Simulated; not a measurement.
# Counting the atoms in a cell of CsPbBr₃

CsPbBr₃, orthorhombic, space group Amm2 (No. 38), with a = 5.881 Å, b = 8.242 Å and c = 8.406 Å. This is the relaxed structure, by PBEsol.

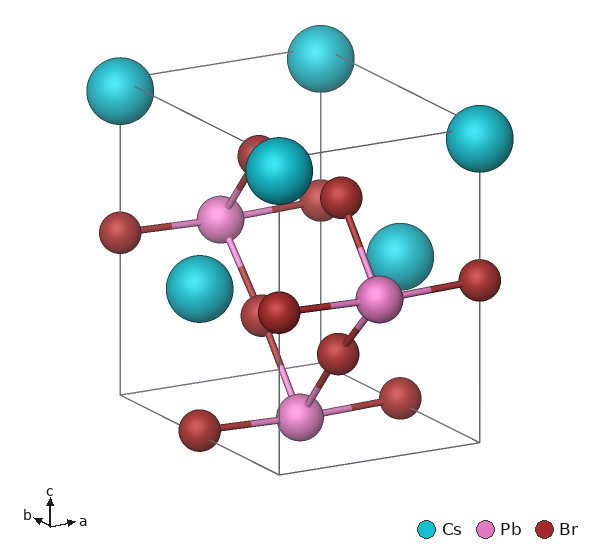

The picture shows more atoms than one cell owns: a corner is shared by eight cells, an edge by four and a face by two. That gives:

```
element       place  drawn  share of each  atoms
     Cs  on an edge      4            1/4      1
     Cs   on a face      2            1/2      1
     Pb   on a face      2            1/2      1
     Pb      inside      1              1      1
     Br  on an edge      4            1/4      1
     Br   on a face      2            1/2      1
     Br      inside      4              1      4
```

So the cell holds 2 Cs, 2 Pb and 6 Br, which is two formula units of CsPbBr₃.

Its volume is 407.46 Å³ and the atoms in it weigh 1159.63 u, so the density is 1159.63 × 1.6605 / 407.46 = 4.73 g/cm³.

Cost of the run (cell relaxation, PBEsol, CsPbBr3, 5 atoms, k-mesh 10×10×10, cutoff 420 eV): 3.2 min of wall time on 4 threads of Arm Neoverse V1, shared host.
